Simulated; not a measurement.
**CH₆OSSi₂: a spread of methods and bases**

Aim: run CH₆OSSi₂ under a spread of inputs, and see what each costs and gives.

The runs use an electronic-structure code, Gaussian basis; the settings change from run to run.

### Step 1. The relaxed structure

The geometry comes from an earlier relaxation with PBE0-D4 in a triple-zeta def2 set; it is a stationary point, not always the lowest conformer.

SMILES `C1O[SiH2][SiH2]S1`, 11 atoms, charge 0, spin multiplicity 1.

Atoms are counted from 1 here; the program's logs count them from 0.

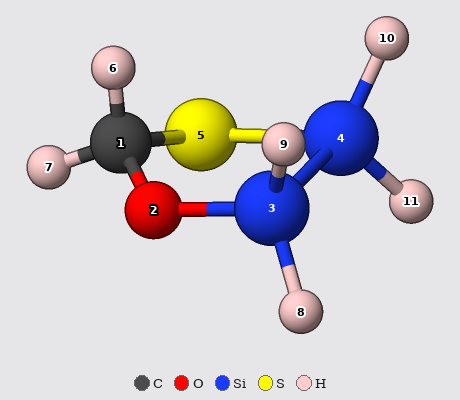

The geometry (carbon dark grey, oxygen red, silicon blue, sulfur yellow, hydrogen pink); atoms are numbered from 1 in the order of the file.

### Step 2. r2SCANh/def2-SVP

Options: multiplicity 3, atoms shaken by 0.03 Å.

Contents of in.yaml:

```yaml
crystal:
  periodic: [false, false, false]
  atoms:
    - {symbol: C, position_ang: [-0.778886, 1.389102, 0.144167]}
    - {symbol: O, position_ang: [-0.878058, 0.410618, 1.072389]}
    - {symbol: Si, position_ang: [0.207189, -0.911074, 1.099837]}
    - {symbol: Si, position_ang: [0.681316, -0.786743, -1.230556]}
    - {symbol: S, position_ang: [-0.684638, 0.895560, -1.576984]}
    - {symbol: H, position_ang: [0.025428, 2.085884, 0.420166]}
    - {symbol: H, position_ang: [-1.747739, 1.956381, 0.331073]}
    - {symbol: H, position_ang: [-0.532205, -2.138696, 1.494245]}
    - {symbol: H, position_ang: [1.369698, -0.676532, 1.999558]}
    - {symbol: H, position_ang: [2.163653, -0.400575, -1.488149]}
    - {symbol: H, position_ang: [0.269027, -1.873395, -2.067963]}
basis:
  gaussian: {orbitals: def2-SVP}
magnetization: {spin_polarized: true, initial_magnetization: 2}
hamiltonian: {xc: {name: r2SCANh}}
```

On the command line:

```console
> dft run in.yaml --threads 4 --pin off --events-out ev --progress --plain --max-ram 10444MiB
```

Output:

```text
Functional definition: r2SCANh
  name "r2SCANh"
  cite "Bursch, Neugebauer, Ehlert & Grimme, J. Chem. Phys. 156, 134105 (2022) doi:10.1063/5.0086040"
  cite "Furness, Kaplan, Ning, Perdew & Sun, J. Phys. Chem. Lett. 11, 8208 (2020) doi:10.1021/acs.jpclett.0c02405"
  cite "Furness, Kaplan, Ning, Perdew & Sun, J. Phys. Chem. Lett. 11, 9248 (2020) doi:10.1021/acs.jpclett.0c03077"
  parent r2scan
  parameter a = 0.1
  parameter k0 = 0.174
  parameter k1 = 0.065
  parameter a1 = 4.9479
  exchange = (1 - a)*r2scan_x(k0 = k0, k1 = k1, a1 = a1) + a*exact_x
  correlation = r2scan_c
1077 factors; integrals over basis functions are off by at most 1.1e-3 eV
mean field evaluation 1: about -29747.9250 eV, gradient 3.4e1 eV
mean field evaluation 2: about -29704.8588 eV, gradient 9.8e1 eV
mean field evaluation 4: about -29753.2531 eV, gradient 6.7e0 eV
mean field evaluation 8: about -29753.5146 eV, gradient 6.9e-1 eV
mean field evaluation 16: about -29753.5198 eV, gradient 6.1e-3 eV
mean field evaluation 32: about -29749.7037 eV, gradient 2.1e1 eV
mean field -29753.51978120 eV, -1093.4216842989 hartree, gradient 2.1e-5 eV, S^2 2.009575; 8 other end points of the search recorded, 0 dependent functions left out
reference -29753.51979236 eV, -1093.4216847091 hartree; 33, 31 occupied and 79, 81 virtual orbitals, 1077 factors
Total energy: -29753.51979236 eV, -1093.4216847091 hartree
```

Run time: 10 s. Hardware: 4 threads of Arm Neoverse V2, shared host.

⟨S²⟩ 2.010.

### Step 3. PBEsol/def2-SVP

This run has atoms shaken by 0.03 Å.

Contents of in.yaml:

```yaml
crystal:
  periodic: [false, false, false]
  atoms:
    - {symbol: C, position_ang: [-0.827482, 1.347297, 0.149707]}
    - {symbol: O, position_ang: [-0.923209, 0.313684, 1.130768]}
    - {symbol: Si, position_ang: [0.140910, -0.859506, 1.045020]}
    - {symbol: Si, position_ang: [0.727050, -0.767872, -1.169206]}
    - {symbol: S, position_ang: [-0.579765, 0.839796, -1.551008]}
    - {symbol: H, position_ang: [0.004975, 2.098058, 0.418220]}
    - {symbol: H, position_ang: [-1.753052, 1.981039, 0.250419]}
    - {symbol: H, position_ang: [-0.577063, -2.117627, 1.463705]}
    - {symbol: H, position_ang: [1.327403, -0.643824, 1.902528]}
    - {symbol: H, position_ang: [2.088879, -0.441769, -1.518453]}
    - {symbol: H, position_ang: [0.270369, -1.862584, -2.063056]}
basis:
  gaussian: {orbitals: def2-SVP}
hamiltonian: {xc: {name: PBEsol}}
```

The command is unchanged.

Output:

```text
Functional definition: PBEsol
  name "PBEsol"
  cite "Perdew et al., Phys. Rev. Lett. 100, 136406 (2008) doi:10.1103/PhysRevLett.100.136406"
  cite "Perdew, Burke & Ernzerhof, Phys. Rev. Lett. 77, 3865 (1996) doi:10.1103/PhysRevLett.77.3865"
  parent pbesol
  exchange = pbesol_x
  correlation = pbesol_c
1246 factors; their error is unknown
mean field evaluation 1: about -29682.9025 eV, gradient 4.8e1 eV
mean field evaluation 2: about -29659.0199 eV, gradient 1.2e2 eV
mean field evaluation 4: about -29687.6945 eV, gradient 8.7e0 eV
mean field evaluation 8: about -29687.8495 eV, gradient 1.3e-1 eV
mean field evaluation 16: about -29687.7543 eV, gradient 2.1e-4 eV
mean field -29687.75430027 eV, -1091.0048474525 hartree, gradient 4.6e-5 eV, S^2 0.000000; 0 other end points of the search recorded, 0 dependent functions left out
reference -29687.75433748 eV, -1091.0048488198 hartree; 32, 32 occupied and 80, 80 virtual orbitals, 1246 factors
Total energy: -29687.75433748 eV, -1091.0048488198 hartree
```

Run time: 0.95 s. Hardware: 4 threads of Arm Neoverse V2, shared host.

### Step 4. BHLYP/6-31++G**

Set apart from the defaults: density fitting with cc-pVTZ-jkfit.

Contents of in.yaml:

```yaml
crystal:
  periodic: [false, false, false]
  atoms:
    - {symbol: C, position_ang: [-0.806082, 1.406237, 0.194877]}
    - {symbol: O, position_ang: [-0.902661, 0.363460, 1.111786]}
    - {symbol: Si, position_ang: [0.172306, -0.903888, 1.042388]}
    - {symbol: Si, position_ang: [0.705791, -0.749070, -1.235045]}
    - {symbol: S, position_ang: [-0.662701, 0.860820, -1.565291]}
    - {symbol: H, position_ang: [0.043952, 2.056475, 0.421191]}
    - {symbol: H, position_ang: [-1.725440, 1.992344, 0.229517]}
    - {symbol: H, position_ang: [-0.536584, -2.124623, 1.494037]}
    - {symbol: H, position_ang: [1.336940, -0.657149, 1.937025]}
    - {symbol: H, position_ang: [2.125537, -0.404674, -1.519526]}
    - {symbol: H, position_ang: [0.314442, -1.896932, -2.090558]}
basis:
  gaussian: {orbitals: "6-31++G**", fitting: {mean_field: cc-pVTZ-jkfit}}
hamiltonian: {xc: {name: BHLYP}}
```

Launched as before.

Output:

```text
Functional definition: BHLYP
  name "BHLYP"
  cite "Becke, J. Chem. Phys. 98, 1372 (1993) doi:10.1063/1.464304"
  cite "Becke, Phys. Rev. A 38, 3098 (1988) doi:10.1103/PhysRevA.38.3098"
  cite "Lee, Yang & Parr, Phys. Rev. B 37, 785 (1988) doi:10.1103/PhysRevB.37.785"
  parameter a = 0.5
  exchange = (1 - a)*b88_x + a*exact_x
  correlation = lyp_c
701 factors; integrals over basis functions are off by at most 1.9e-1 eV
mean field evaluation 1: about -29767.0237 eV, gradient 4.3e1 eV
mean field evaluation 2: about -29764.8359 eV, gradient 5.5e1 eV
mean field evaluation 4: about -29770.6792 eV, gradient 2.1e0 eV
mean field evaluation 8: about -29770.6891 eV, gradient 2.5e-2 eV
mean field -29770.68908762 eV, -1094.0526446724 hartree, gradient 2.1e-5 eV, S^2 0.000000; 0 other end points of the search recorded, 0 dependent functions left out
reference -29770.68934415 eV, -1094.0526540995 hartree; 32, 32 occupied and 111, 111 virtual orbitals, 701 factors
Total energy: -29770.68934415 eV, -1094.0526540995 hartree
```

It took 1.6 s on 4 threads of Arm Neoverse V2, shared host.

### Step 5. CAM-B3LYP/6-31++G**

This run has charge +1, multiplicity 2, atoms shaken by 0.15 Å, D4 dispersion.

Contents of in.yaml:

```yaml
crystal:
  periodic: [false, false, false]
  atoms:
    - {symbol: C, position_ang: [-0.863972, 1.653407, 0.154385]}
    - {symbol: O, position_ang: [-0.824001, 0.579131, 0.974178]}
    - {symbol: Si, position_ang: [0.259454, -0.832566, 0.850072]}
    - {symbol: Si, position_ang: [0.764534, -0.720140, -1.393129]}
    - {symbol: S, position_ang: [-0.511510, 0.969517, -1.670272]}
    - {symbol: H, position_ang: [-0.185885, 2.540226, 0.466164]}
    - {symbol: H, position_ang: [-1.922025, 2.241162, 0.260481]}
    - {symbol: H, position_ang: [-0.581448, -2.039716, 1.278347]}
    - {symbol: H, position_ang: [1.495007, -0.721436, 1.928750]}
    - {symbol: H, position_ang: [2.063158, -0.300968, -1.520714]}
    - {symbol: H, position_ang: [0.336118, -2.099293, -2.077981]}
basis:
  gaussian: {orbitals: "6-31++G**"}
total_charge: 1
magnetization: {spin_polarized: true, initial_magnetization: 1}
hamiltonian: {xc: {name: CAM-B3LYP}, dispersion: d4}
```

The command is unchanged.

Output:

```text
Functional definition: CAM-B3LYP
  name "CAM-B3LYP"
  cite "Yanai, Tew & Handy, Chem. Phys. Lett. 393, 51 (2004) doi:10.1016/j.cplett.2004.06.011"
  cite "Iikura, Tsuneda, Yanai & Hirao, J. Chem. Phys. 115, 3540 (2001) doi:10.1063/1.1383587"
  cite "Becke, Phys. Rev. A 38, 3098 (1988) doi:10.1103/PhysRevA.38.3098"
  cite "Lee, Yang & Parr, Phys. Rev. B 37, 785 (1988) doi:10.1103/PhysRevB.37.785"
  cite "Vosko, Wilk & Nusair, Can. J. Phys. 58, 1200 (1980) doi:10.1139/p80-159"
  parameter alpha = 0.19
  parameter beta = 0.46
  parameter omega = 0.33/bohr
  parameter ac = 0.81
  # Exact exchange under (alpha + beta erf(omega r))/r, Becke's under what is left of 1/r.
  exchange = (1 - alpha - beta)*b88_x + beta*b88_x_sr(omega) + alpha*exact_x + beta*exact_x_lr(omega)
  correlation = (1 - ac)*vwn5_c + ac*lyp_c
1250 factors; integrals over basis functions are off by at most 1.3e-3 eV
431 factors; integrals over basis functions are off by at most 2.4e-5 eV
mean field evaluation 1: about -29749.9003 eV, gradient 5.2e1 eV
mean field evaluation 2: about -29687.9088 eV, gradient 1.2e2 eV
mean field evaluation 4: about -29760.6482 eV, gradient 6.8e0 eV
mean field evaluation 8: about -29761.0556 eV, gradient 6.5e-1 eV
mean field evaluation 16: about -29761.0650 eV, gradient 2.2e-2 eV
mean field evaluation 32: about -29761.0651 eV, gradient 3.4e-5 eV
mean field -29761.06505076 eV, -1093.6989678409 hartree, gradient 2.4e-5 eV, S^2 0.754582; 6 other end points of the search recorded, 0 dependent functions left out
reference -29761.06522721 eV, -1093.6989743253 hartree; 32, 31 occupied and 111, 112 virtual orbitals, 1250 factors
Total energy: -29761.32202764 eV, -1093.7084115673 hartree
```

Wall time 7.5 s (4 threads of Arm Neoverse V2, shared host); peak memory 0.64 GiB.

⟨S²⟩ 0.755.

### Step 6. HSE06/aug-cc-pVTZ

Options: D4 dispersion.

Contents of in.yaml:

```yaml
crystal:
  periodic: [false, false, false]
  atoms:
    - {symbol: C, position_ang: [-0.806082, 1.406237, 0.194877]}
    - {symbol: O, position_ang: [-0.902661, 0.363460, 1.111786]}
    - {symbol: Si, position_ang: [0.172306, -0.903888, 1.042388]}
    - {symbol: Si, position_ang: [0.705791, -0.749070, -1.235045]}
    - {symbol: S, position_ang: [-0.662701, 0.860820, -1.565291]}
    - {symbol: H, position_ang: [0.043952, 2.056475, 0.421191]}
    - {symbol: H, position_ang: [-1.725440, 1.992344, 0.229517]}
    - {symbol: H, position_ang: [-0.536584, -2.124623, 1.494037]}
    - {symbol: H, position_ang: [1.336940, -0.657149, 1.937025]}
    - {symbol: H, position_ang: [2.125537, -0.404674, -1.519526]}
    - {symbol: H, position_ang: [0.314442, -1.896932, -2.090558]}
basis:
  gaussian: {orbitals: aug-cc-pVTZ}
hamiltonian: {xc: {name: HSE06}, dispersion: d4}
output: {forces: true}
```

Same command.

Output:

```text
Functional definition: HSE06
  name "HSE06"
  cite "Heyd, Scuseria & Ernzerhof, J. Chem. Phys. 118, 8207 (2003) doi:10.1063/1.1564060"
  cite "Krukau, Vydrov, Izmaylov & Scuseria, J. Chem. Phys. 125, 224106 (2006) doi:10.1063/1.2404663"
  cite "Heyd & Scuseria, J. Chem. Phys. 120, 7274 (2004) doi:10.1063/1.1668634"
  cite "Ernzerhof & Perdew, J. Chem. Phys. 109, 3313 (1998) doi:10.1063/1.476928"
  cite "Perdew, Burke & Ernzerhof, Phys. Rev. Lett. 77, 3865 (1996) doi:10.1103/PhysRevLett.77.3865"
  parent pbe
  parameter a = 0.25
  parameter omega = 0.11/bohr
  # The whole range is PBE's own exchange, as in plane waves. The composition of these papers is wPBEh.
  exchange = pbe_x - a*pbe_x_sr(omega) + a*exact_x_sr(omega)
  correlation = pbe_c
1868 factors; their error is unknown
164 factors; integrals over basis functions are off by at most 1.4e-6 eV
mean field evaluation 1: about -29755.6404 eV, gradient 5.3e1 eV
mean field evaluation 2: about -29738.2794 eV, gradient 1.1e2 eV
mean field evaluation 4: about -29761.2187 eV, gradient 7.2e0 eV
mean field evaluation 8: about -29761.4463 eV, gradient 3.2e-1 eV
mean field evaluation 16: about -29761.4464 eV, gradient 6.8e-5 eV
mean field -29761.44638948 eV, -1093.7129817804 hartree, gradient 6.8e-5 eV, S^2 0.000000; 0 other end points of the search recorded, 0 dependent functions left out
the calculation of the forces begins
reference -29761.44645989 eV, -1093.7129843679 hartree; 32, 32 occupied and 348, 348 virtual orbitals, 1868 factors
Total energy: -29761.71205660 eV, -1093.7227448670 hartree
Atom 0 at    -0.806082     1.406237     0.194877 Å, force    -0.018590     0.079304     0.091328 eV/Å
Atom 1 at    -0.902661     0.363460     1.111786 Å, force    -0.169845     0.181222     0.016292 eV/Å
Atom 2 at     0.172306    -0.903888     1.042388 Å, force     0.138344    -0.170455    -0.004546 eV/Å
Atom 3 at     0.705791    -0.749070    -1.235045 Å, force     0.067771    -0.087179     0.003388 eV/Å
Atom 4 at    -0.662701     0.860820    -1.565291 Å, force    -0.078149     0.076799    -0.114017 eV/Å
Atom 5 at     0.043952     2.056475     0.421191 Å, force    -0.013700    -0.015298    -0.005811 eV/Å
Atom 6 at    -1.725440     1.992344     0.229517 Å, force     0.023867    -0.016497     0.001211 eV/Å
Atom 7 at    -0.536584    -2.124623     1.494037 Å, force    -0.021220    -0.038527     0.017911 eV/Å
Atom 8 at     1.336940    -0.657149     1.937025 Å, force     0.037813     0.009312     0.033841 eV/Å
Atom 9 at     2.125537    -0.404674    -1.519526 Å, force     0.047112     0.016167    -0.011936 eV/Å
Atom 10 at     0.314442    -1.896932    -2.090558 Å, force    -0.013403    -0.034849    -0.027661 eV/Å
Dipole moment:     0.196531    -0.034276     0.139861 e Å
```

Run time: 12 s. Hardware: 4 threads of Arm Neoverse V2, shared host; peak memory 2.1 GiB.

Largest force 0.249 eV/Å, dipole 1.17 D.

(Continued in part 2 of 2.)
